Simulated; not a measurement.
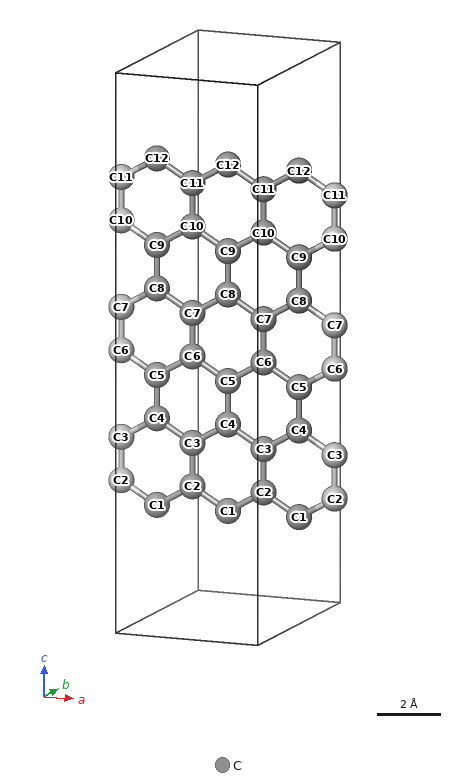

*The structure as given in the input (ball-and-stick view of the 2 repeat of the cell, with the vacuum cut short, seen slightly off an axis; neighbours outside the cell are drawn fainter; atoms are numbered from 1 in the order of the input). An atom can appear more than once, as a periodic image.*

Near neighbours in the periodic cell (some may lie outside the picture): C has 2 C at 1.42 Å; C has 3 C at 1.42 Å.

# Geometry relaxation of C (part 1 of 2)

The run: geometry relaxation of C (slab, 12 atoms in the cell). Method and program: DFT PBE, scalar-relativistic, plane waves, PAW, no spin polarisation.

The structure derives from a Materials Project entry. The input holds or restrains some coordinates. Forces given for the steps count only the free coordinates. It belongs to a series of runs on one base structure; here: clean surface, atoms relaxed. Figures and captions count atoms from 1; the log counts them from 0 in places.

## The program's output
```
Engine: dft, x86_64-unknown-linux-gnu
Pseudopotentials: kind: paw
Pseudopotential: C, paw, valence charge 4, recommended cutoff 420 eV (normal), C.paw
Functional definition: PBE
  parameter kappa = 0.804
  parameter beta = 0.06672455060314922
  exchange = pbe_x(kappa = kappa, mu = beta*pi^2/3)
  correlation = pbe_c(beta = beta)
Crystal: 12 atoms, lattice volume = 656.227 Å³
Basis set: ecut = 420 eV, 12765 PW (Γ), exchange–correlation on 36×120×432 points (8 copies of the dense FFT grid, shifted against one another)
Bands: 36, of which v1, the nominal top of the filled ones, is band 24 counted from 1 (23 counted from 0)
Symmetry: 4 space group operations
k-points: 12 of 30
Non-local potential: C, projectors of the file, l = 0: 2, l = 1: 2, l = 2: 1
PAW form: soft (Blöchl's): semilocal exchange-correlation on the pseudo side does not see the compensation charge
PAW one-centre angular grid: C, 110 points (default); XC on 64 Gauss nodes
Initial density: superposition of atomic densities (neutral atoms: chi_scale 0, normalization atom), corrected by the library's trained network
Initial wavefunctions: pseudopotential atomic-orbital guess
Functional: x = pbe(κ = 0.804, μ = 0.2195149727645171), c = pbe(β = 0.06672455060314922)
SCF iter   1: F=—  HF=-3004.728048 eV  |F-HF|=—  |Δ(HF+E_count)|=         —  Δρ=9.42e-3  dr2=5.25e-1  ethr=1.77e-3  p=0.000 e·Å  D=3.60e-14 V/Å  ΔV_dip=-0.00 eV  dr2_dipole=6.71e-15  V_vac-E_F(+/−)=6.70/6.70 eV  ⟨swp⟩=15.1  Hψ=3376  notcnv=0  defer=32
efield: sawtooth ramp at fractional position 0.9800 (placed from the atoms, in the widest stretch of the axis that holds none; the zero of the levels goes with the place), width 0.0400; the density the first Hamiltonian is built on has a dipole p = 0.000 e·Å; the dipole correction subtracts the counter field D = 3.60e-14 V/Å, which shifts the + side's vacuum level by -0.00 eV against the − side's; the planar-averaged density in the ramp window peaks in size at 3.0e-6 e/Å³
preconditioner: auto → LDOS  [metal: Δε(μ)=0.087 eV  Ē_g=13.516 eV  σ=0.100 eV  W_gap=0.43  n_scr=64 (ndim 8)  ℏωp=10.0 eV  f_vac=0.763  D(μ)=7.84/eV (n_scr^D=40)  β→1.0]
SCF iter   2: F=—  HF=-3004.680313 eV  |F-HF|=—  |Δ(HF+E_count)|=   4.77e-2  Δρ=5.72e-3  dr2=4.34e-1  ethr=1.09e-3  p=-0.000 e·Å  D=-2.56e-6 V/Å  ΔV_dip=0.00 eV  dr2_dipole=2.00e-9  V_vac-E_F(+/−)=6.38/6.38 eV  ⟨swp⟩=3.6  Hψ=875  notcnv=0  defer=71
SCF iter   3: F=—  HF=-3004.636336 eV  |F-HF|=—  |Δ(HF+E_count)|=   4.40e-2  Δρ=4.29e-3  dr2=1.81e-1  ethr=9.05e-4  p=-0.000 e·Å  D=-1.31e-6 V/Å  ΔV_dip=0.00 eV  dr2_dipole=2.84e-10  V_vac-E_F(+/−)=6.23/6.23 eV  ⟨swp⟩=2.3  Hψ=468  notcnv=0  defer=71
SCF iter   4: F=—  HF=-3004.636074 eV  |F-HF|=—  |Δ(HF+E_count)|=   2.62e-4  Δρ=3.18e-3  dr2=1.61e-1  ethr=3.77e-4  p=-0.000 e·Å  D=-4.93e-7 V/Å  ΔV_dip=0.00 eV  dr2_dipole=1.11e-8  V_vac-E_F(+/−)=6.07/6.07 eV  ⟨swp⟩=2.0  Hψ=591  notcnv=0  defer=71
SCF iter   5: F=—  HF=-3004.614488 eV  |F-HF|=—  |Δ(HF+E_count)|=   2.16e-2  Δρ=1.75e-3  dr2=4.71e-2  ethr=3.35e-4  p=-0.000 e·Å  D=-4.43e-7 V/Å  ΔV_dip=0.00 eV  dr2_dipole=2.14e-8  V_vac-E_F(+/−)=5.93/5.93 eV  ⟨swp⟩=2.2  Hψ=664  notcnv=0  defer=71
SCF iter   6: F=—  HF=-3004.607525 eV  |F-HF|=—  |Δ(HF+E_count)|=   6.96e-3  Δρ=8.02e-4  dr2=1.12e-2  ethr=9.80e-5  p=-0.000 e·Å  D=-1.27e-7 V/Å  ΔV_dip=0.00 eV  dr2_dipole=1.85e-9  V_vac-E_F(+/−)=5.87/5.87 eV  ⟨swp⟩=2.4  Hψ=630  notcnv=0  defer=67
SCF iter   7: F=—  HF=-3004.606237 eV  |F-HF|=—  |Δ(HF+E_count)|=   1.29e-3  Δρ=3.56e-4  dr2=1.47e-3  ethr=2.34e-5  p=-0.000 e·Å  D=-8.63e-7 V/Å  ΔV_dip=0.00 eV  dr2_dipole=2.92e-10  V_vac-E_F(+/−)=5.96/5.96 eV  ⟨swp⟩=2.5  Hψ=636  notcnv=0  defer=67
SCF iter   8: F=—  HF=-3004.606427 eV  |F-HF|=—  |Δ(HF+E_count)|=   1.90e-4  Δρ=1.55e-4  dr2=2.69e-4  ethr=3.07e-6  p=0.000 e·Å  D=2.14e-7 V/Å  ΔV_dip=-0.00 eV  dr2_dipole=2.34e-8  V_vac-E_F(+/−)=6.02/6.02 eV  ⟨swp⟩=2.0  Hψ=643  notcnv=0  defer=67
SCF iter   9: F=-3004.606458 eV  HF=-3004.606454 eV  |F-HF|=4.71e-6  |Δ(HF+E_count)|=   2.71e-5  Δρ=6.28e-5  dr2=3.34e-5  ethr=8.33e-8  p=-0.000 e·Å  D=-5.49e-7 V/Å  ΔV_dip=0.00 eV  dr2_dipole=7.15e-9  V_vac-E_F(+/−)=6.05/6.05 eV  ⟨swp⟩=20.0  Hψ=3371  notcnv=0
SCF 1 converged in 9 iterations: F = -3004.606458 eV  dr2 = 3.34e-5
  greatest PAW one-centre occupation: 0.701 electrons in one spin orbital (limit 2), on the C atom at site 11 (counted from 0), in its partial waves of l = 0
relax step   1: F+E_penalty+E_count = -3004.60645835 eV  Δ(F+E_penalty+E_count) = +0.000e0 eV  max|allowed force component| = 2.975e0 eV/Å  Δτ_max = 0.0000 Å  (9 SCF iters, dr2 threshold 4.00e-5 eV, accepted)
Initial density: handed on by an earlier stage of this run
Initial wavefunctions: those handed on with the density
iter 1 solved again at ethr=1.99e-3 eV; its pass at ethr=3.10e-3 eV (dr2=9.56e-1 eV) is discarded
SCF iter   1: F=—  HF=-3004.684418 eV  |F-HF|=—  |Δ(HF+E_count)|=         —  Δρ=4.24e-3  dr2=9.59e-1  ethr=1.99e-3  p=-0.000 e·Å  D=-5.48e-7 V/Å  ΔV_dip=0.00 eV  dr2_dipole=4.93e-1  V_vac-E_F(+/−)=6.01/6.01 eV  ⟨swp⟩=1.0  Hψ=1220  notcnv=0  defer=61
efield: sawtooth ramp at fractional position 0.9800 (handed on by an earlier solve), width 0.0400; the density the first Hamiltonian is built on has a dipole p = -0.000 e·Å; the dipole correction subtracts the counter field D = -5.48e-7 V/Å, which shifts the + side's vacuum level by +0.00 eV against the − side's; the planar-averaged density in the ramp window peaks in size at 2.7e-7 e/Å³
preconditioner: auto → LDOS  [metal: Δε(μ)=0.046 eV  Ē_g=13.427 eV  σ=0.100 eV  W_gap=0.25  n_scr=64 (ndim 8)  ℏωp=10.0 eV  f_vac=0.776  D(μ)=8.06/eV (n_scr^D=46)  β→1.0]
SCF iter   2: F=—  HF=-3004.667644 eV  |F-HF|=—  |Δ(HF+E_count)|=   1.68e-2  Δρ=1.06e-3  dr2=1.24e-2  ethr=1.99e-3  p=0.014 e·Å  D=3.89e-3 V/Å  ΔV_dip=-0.12 eV  dr2_dipole=2.86e-3  V_vac-E_F(+/−)=5.92/6.04 eV  ⟨swp⟩=1.6  Hψ=399  notcnv=0  defer=61
SCF iter   3: F=—  HF=-3004.672668 eV  |F-HF|=—  |Δ(HF+E_count)|=   5.02e-3  Δρ=9.21e-4  dr2=1.89e-2  ethr=2.58e-5  p=0.016 e·Å  D=4.30e-3 V/Å  ΔV_dip=-0.13 eV  dr2_dipole=5.10e-3  V_vac-E_F(+/−)=5.92/6.05 eV  ⟨swp⟩=2.0  Hψ=677  notcnv=0  defer=62
SCF iter   4: F=—  HF=-3004.671597 eV  |F-HF|=—  |Δ(HF+E_count)|=   1.07e-3  Δρ=5.23e-4  dr2=3.42e-3  ethr=2.58e-5  p=0.016 e·Å  D=4.37e-3 V/Å  ΔV_dip=-0.14 eV  dr2_dipole=1.57e-4  V_vac-E_F(+/−)=5.91/6.05 eV  ⟨swp⟩=2.2  Hψ=500  notcnv=0  defer=62
SCF iter   5: F=—  HF=-3004.671429 eV  |F-HF|=—  |Δ(HF+E_count)|=   1.68e-4  Δρ=4.23e-4  dr2=2.11e-3  ethr=7.12e-6  p=0.017 e·Å  D=4.57e-3 V/Å  ΔV_dip=-0.14 eV  dr2_dipole=4.38e-5  V_vac-E_F(+/−)=5.91/6.05 eV  ⟨swp⟩=2.3  Hψ=578  notcnv=0  defer=62
SCF iter   6: F=—  HF=-3004.671110 eV  |F-HF|=—  |Δ(HF+E_count)|=   3.19e-4  Δρ=3.32e-4  dr2=2.06e-3  ethr=4.39e-6  p=0.018 e·Å  D=4.87e-3 V/Å  ΔV_dip=-0.15 eV  dr2_dipole=7.29e-4  V_vac-E_F(+/−)=5.90/6.06 eV  ⟨swp⟩=2.3  Hψ=606  notcnv=0  defer=62
SCF iter   7: F=—  HF=-3004.671096 eV  |F-HF|=—  |Δ(HF+E_count)|=   1.40e-5  Δρ=1.99e-4  dr2=1.18e-3  ethr=4.30e-6  p=0.018 e·Å  D=4.90e-3 V/Å  ΔV_dip=-0.15 eV  dr2_dipole=5.13e-4  V_vac-E_F(+/−)=5.90/6.06 eV  ⟨swp⟩=1.0  Hψ=392  notcnv=0  defer=62
SCF iter   8: F=—  HF=-3004.671212 eV  |F-HF|=—  |Δ(HF+E_count)|=   1.16e-4  Δρ=6.46e-5  dr2=5.51e-5  ethr=2.45e-6  p=0.018 e·Å  D=4.84e-3 V/Å  ΔV_dip=-0.15 eV  dr2_dipole=1.47e-6  V_vac-E_F(+/−)=5.91/6.06 eV  ⟨swp⟩=1.0  Hψ=402  notcnv=0  defer=62
SCF iter   9: F=-3004.671216 eV  HF=-3004.671238 eV  |F-HF|=2.14e-5  |Δ(HF+E_count)|=   2.61e-5  Δρ=4.21e-5  dr2=3.32e-5  ethr=1.15e-7  p=0.017 e·Å  D=4.72e-3 V/Å  ΔV_dip=-0.15 eV  dr2_dipole=7.76e-6  V_vac-E_F(+/−)=5.91/6.06 eV  ⟨swp⟩=15.8  Hψ=2429  notcnv=0
SCF 2 converged in 9 iterations: F = -3004.671216 eV  dr2 = 3.32e-5
  greatest PAW one-centre occupation: 0.704 electrons in one spin orbital (limit 2), on the C atom at site 11 (counted from 0), in its partial waves of l = 0
relax step   2: F+E_penalty+E_count = -3004.67121619 eV  Δ(F+E_penalty+E_count) = -6.476e-2 eV  max|allowed force component| = 1.677e0 eV/Å  Δτ_max = 0.0365 Å  (9 SCF iters, dr2 threshold 1.00e-4 eV, accepted)
SCF iter   1: F=—  HF=-3004.724580 eV  |F-HF|=—  |Δ(HF+E_count)|=         —  Δρ=5.24e-3  dr2=1.68e0  ethr=3.10e-3  p=0.017 e·Å  D=4.72e-3 V/Å  ΔV_dip=-0.15 eV  dr2_dipole=8.70e-1  V_vac-E_F(+/−)=5.87/6.01 eV  ⟨swp⟩=2.0  Hψ=676  notcnv=0  defer=48
efield: sawtooth ramp at fractional position 0.9800 (handed on by an earlier solve), width 0.0400; the density the first Hamiltonian is built on has a dipole p = 0.017 e·Å; the dipole correction subtracts the counter field D = 4.72e-3 V/Å, which shifts the + side's vacuum level by -0.15 eV against the − side's; the planar-averaged density in the ramp window peaks in size at 3.1e-7 e/Å³
preconditioner: auto → LDOS  [metal: Δε(μ)=0.044 eV  Ē_g=13.460 eV  σ=0.100 eV  W_gap=0.24  n_scr=64 (ndim 8)  ℏωp=10.0 eV  f_vac=0.777  D(μ)=6.94/eV (n_scr^D=34)  β→1.0]
SCF iter   2: F=—  HF=-3004.698103 eV  |F-HF|=—  |Δ(HF+E_count)|=   2.65e-2  Δρ=1.97e-3  dr2=1.77e-1  ethr=3.10e-3  p=0.042 e·Å  D=1.16e-2 V/Å  ΔV_dip=-0.36 eV  dr2_dipole=8.82e-2  V_vac-E_F(+/−)=5.70/6.07 eV  ⟨swp⟩=1.6  Hψ=554  notcnv=0  defer=64
SCF iter   3: F=—  HF=-3004.704270 eV  |F-HF|=—  |Δ(HF+E_count)|=   6.17e-3  Δρ=8.44e-4  dr2=1.30e-2  ethr=3.69e-4  p=0.037 e·Å  D=1.01e-2 V/Å  ΔV_dip=-0.32 eV  dr2_dipole=3.78e-3  V_vac-E_F(+/−)=5.74/6.05 eV  ⟨swp⟩=1.6  Hψ=392  notcnv=0  defer=65
SCF iter   4: F=—  HF=-3004.703121 eV  |F-HF|=—  |Δ(HF+E_count)|=   1.15e-3  Δρ=4.49e-4  dr2=2.46e-3  ethr=2.70e-5  p=0.038 e·Å  D=1.05e-2 V/Å  ΔV_dip=-0.33 eV  dr2_dipole=1.92e-4  V_vac-E_F(+/−)=5.73/6.05 eV  ⟨swp⟩=2.0  Hψ=571  notcnv=0  defer=61
SCF iter   5: F=—  HF=-3004.702955 eV  |F-HF|=—  |Δ(HF+E_count)|=   1.66e-4  Δρ=3.54e-4  dr2=3.23e-3  ethr=5.13e-6  p=0.040 e·Å  D=1.10e-2 V/Å  ΔV_dip=-0.35 eV  dr2_dipole=1.15e-3  V_vac-E_F(+/−)=5.71/6.06 eV  ⟨swp⟩=1.7  Hψ=440  notcnv=0  defer=61
SCF iter   6: F=—  HF=-3004.702947 eV  |F-HF|=—  |Δ(HF+E_count)|=   7.86e-6  Δρ=2.41e-4  dr2=1.15e-3  ethr=5.13e-6  p=0.040 e·Å  D=1.11e-2 V/Å  ΔV_dip=-0.35 eV  dr2_dipole=3.35e-4  V_vac-E_F(+/−)=5.71/6.06 eV  ⟨swp⟩=1.2  Hψ=368  notcnv=0  defer=61
SCF iter   7: F=—  HF=-3004.702960 eV  |F-HF|=—  |Δ(HF+E_count)|=   1.30e-5  Δρ=1.23e-4  dr2=1.79e-4  ethr=2.39e-6  p=0.041 e·Å  D=1.12e-2 V/Å  ΔV_dip=-0.35 eV  dr2_dipole=9.98e-6  V_vac-E_F(+/−)=5.71/6.06 eV  ⟨swp⟩=1.7  Hψ=386  notcnv=0  defer=61
SCF iter   8: F=-3004.702912 eV  HF=-3004.702952 eV  |F-HF|=3.97e-5  |Δ(HF+E_count)|=   8.41e-6  Δρ=7.16e-5  dr2=6.47e-5  ethr=2.08e-7  p=0.041 e·Å  D=1.12e-2 V/Å  ΔV_dip=-0.35 eV  dr2_dipole=8.36e-6  V_vac-E_F(+/−)=5.71/6.06 eV  ⟨swp⟩=14.7  Hψ=2544  notcnv=0
SCF 3 converged in 8 iterations: F = -3004.702912 eV  dr2 = 6.47e-5
  greatest PAW one-centre occupation: 0.707 electrons in one spin orbital (limit 2), on the C atom at site 11 (counted from 0), in its partial waves of l = 0
relax step   3: F+E_penalty+E_count = -3004.70291214 eV  Δ(F+E_penalty+E_count) = -3.170e-2 eV  max|allowed force component| = 1.166e-1 eV/Å  Δτ_max = 0.0234 Å  (8 SCF iters, dr2 threshold 1.00e-4 eV, accepted)
iter 1 solved again at ethr=3.77e-5 eV; its pass at ethr=3.10e-3 eV (dr2=1.81e-2 eV) is discarded
SCF iter   1: F=—  HF=-3004.704375 eV  |F-HF|=—  |Δ(HF+E_count)|=         —  Δρ=1.16e-3  dr2=1.82e-2  ethr=3.77e-5  p=0.041 e·Å  D=1.12e-2 V/Å  ΔV_dip=-0.35 eV  dr2_dipole=7.20e-3  V_vac-E_F(+/−)=5.71/6.06 eV  ⟨swp⟩=1.5  Hψ=1215  notcnv=0  defer=60
efield: sawtooth ramp at fractional position 0.9800 (handed on by an earlier solve), width 0.0400; the density the first Hamiltonian is built on has a dipole p = 0.041 e·Å; the dipole correction subtracts the counter field D = 1.12e-2 V/Å, which shifts the + side's vacuum level by -0.35 eV against the − side's; the planar-averaged density in the ramp window peaks in size at 4.1e-7 e/Å³
preconditioner: auto → LDOS  [metal: Δε(μ)=0.029 eV  Ē_g=13.439 eV  σ=0.100 eV  W_gap=0.16  n_scr=64 (ndim 8)  ℏωp=10.0 eV  f_vac=0.776  D(μ)=8.49/eV (n_scr^D=50)  β→1.0]
SCF iter   2: F=—  HF=-3004.703157 eV  |F-HF|=—  |Δ(HF+E_count)|=   1.22e-3  Δρ=5.45e-4  dr2=1.50e-2  ethr=3.77e-5  p=0.040 e·Å  D=1.09e-2 V/Å  ΔV_dip=-0.34 eV  dr2_dipole=6.93e-3  V_vac-E_F(+/−)=5.71/6.06 eV  ⟨swp⟩=2.3  Hψ=616  notcnv=0  defer=60
SCF iter   3: F=—  HF=-3004.703103 eV  |F-HF|=—  |Δ(HF+E_count)|=   5.41e-5  Δρ=2.53e-4  dr2=8.06e-4  ethr=3.13e-5  p=0.040 e·Å  D=1.11e-2 V/Å  ΔV_dip=-0.35 eV  dr2_dipole=2.51e-5  V_vac-E_F(+/−)=5.71/6.06 eV  ⟨swp⟩=1.3  Hψ=374  notcnv=0  defer=60
SCF iter   4: F=—  HF=-3004.703128 eV  |F-HF|=—  |Δ(HF+E_count)|=   2.48e-5  Δρ=2.52e-4  dr2=8.31e-4  ethr=1.68e-6  p=0.040 e·Å  D=1.11e-2 V/Å  ΔV_dip=-0.35 eV  dr2_dipole=9.82e-5  V_vac-E_F(+/−)=5.71/6.06 eV  ⟨swp⟩=2.0  Hψ=580  notcnv=0  defer=60
SCF iter   5: F=—  HF=-3004.703050 eV  |F-HF|=—  |Δ(HF+E_count)|=   7.74e-5  Δρ=1.79e-4  dr2=5.81e-4  ethr=1.68e-6  p=0.040 e·Å  D=1.11e-2 V/Å  ΔV_dip=-0.35 eV  dr2_dipole=1.57e-4  V_vac-E_F(+/−)=5.71/6.06 eV  ⟨swp⟩=2.2  Hψ=510  notcnv=0  defer=60
SCF iter   6: F=—  HF=-3004.703039 eV  |F-HF|=—  |Δ(HF+E_count)|=   1.10e-5  Δρ=9.79e-5  dr2=8.57e-5  ethr=1.21e-6  p=0.040 e·Å  D=1.10e-2 V/Å  ΔV_dip=-0.34 eV  dr2_dipole=9.99e-6  V_vac-E_F(+/−)=5.72/6.06 eV  ⟨swp⟩=2.8  Hψ=558  notcnv=0  defer=60
SCF iter   7: F=—  HF=-3004.703184 eV  |F-HF|=—  |Δ(HF+E_count)|=   1.45e-4  Δρ=3.98e-5  dr2=1.20e-5  ethr=1.79e-7  p=0.040 e·Å  D=1.09e-2 V/Å  ΔV_dip=-0.34 eV  dr2_dipole=4.05e-7  V_vac-E_F(+/−)=5.72/6.06 eV  ⟨swp⟩=2.2  Hψ=601  notcnv=0  defer=60
SCF iter   8: F=—  HF=-3004.703199 eV  |F-HF|=—  |Δ(HF+E_count)|=   1.48e-5  Δρ=2.22e-5  dr2=4.87e-6  ethr=2.50e-8  p=0.040 e·Å  D=1.09e-2 V/Å  ΔV_dip=-0.34 eV  dr2_dipole=3.25e-7  V_vac-E_F(+/−)=5.72/6.06 eV  ⟨swp⟩=2.0  Hψ=573  notcnv=0  defer=60
SCF iter   9: F=—  HF=-3004.703200 eV  |F-HF|=—  |Δ(HF+E_count)|=   1.63e-6  Δρ=1.65e-5  dr2=3.10e-6  ethr=1.01e-8  p=0.040 e·Å  D=1.09e-2 V/Å  ΔV_dip=-0.34 eV  dr2_dipole=2.40e-7  V_vac-E_F(+/−)=5.72/6.06 eV  ⟨swp⟩=2.3  Hψ=530  notcnv=0  defer=60
SCF iter  10: F=—  HF=-3004.703201 eV  |F-HF|=—  |Δ(HF+E_count)|=   5.25e-7  Δρ=1.38e-5  dr2=3.36e-6  ethr=6.45e-9  p=0.040 e·Å  D=1.09e-2 V/Å  ΔV_dip=-0.34 eV  dr2_dipole=1.05e-6  V_vac-E_F(+/−)=5.72/6.06 eV  ⟨swp⟩=1.0  Hψ=370  notcnv=0  defer=60
SCF iter  11: F=—  HF=-3004.703202 eV  |F-HF|=—  |Δ(HF+E_count)|=   7.61e-7  Δρ=8.96e-6  dr2=1.67e-6  ethr=6.45e-9  p=0.040 e·Å  D=1.09e-2 V/Å  ΔV_dip=-0.34 eV  dr2_dipole=6.82e-7  V_vac-E_F(+/−)=5.72/6.06 eV  ⟨swp⟩=1.7  Hψ=442  notcnv=0  defer=60
SCF iter  12: F=—  HF=-3004.703202 eV  |F-HF|=—  |Δ(HF+E_count)|=   1.60e-7  Δρ=6.51e-6  dr2=3.38e-7  ethr=3.48e-9  p=0.040 e·Å  D=1.09e-2 V/Å  ΔV_dip=-0.34 eV  dr2_dipole=4.05e-9  V_vac-E_F(+/−)=5.72/6.06 eV  ⟨swp⟩=2.9  Hψ=641  notcnv=0  defer=60
SCF iter  13: F=-3004.703202 eV  HF=-3004.703202 eV  |F-HF|=2.50e-7  |Δ(HF+E_count)|=   8.49e-8  Δρ=3.08e-6  dr2=9.54e-8  ethr=2.08e-10  p=0.040 e·Å  D=1.09e-2 V/Å  ΔV_dip=-0.34 eV  dr2_dipole=1.70e-8  V_vac-E_F(+/−)=5.72/6.06 eV  ⟨swp⟩=12.5  Hψ=2396  notcnv=0
SCF 4 converged in 13 iterations: F = -3004.703202 eV  dr2 = 9.54e-8
relax step   4: F+E_penalty+E_count = -3004.70320221 eV  Δ(F+E_penalty+E_count) = -2.901e-4 eV  max|allowed force component| = 7.016e-2 eV/Å  Δτ_max = 0.0170 Å  (13 SCF iters, accepted)
```

Cost: the PBE relaxation behind this (12 atoms in its input) took 2.6 min (wall time) on one thread of AMD EPYC 7R43 (Zen 3), with a peak memory of 0.78 GiB. Command: `dft run input.yaml --threads 1 --pin off --max-ram 2211MiB --backend cpu --events-out ev --progress --plain --runs-dir out`. The host was shared, and the program was a development build.
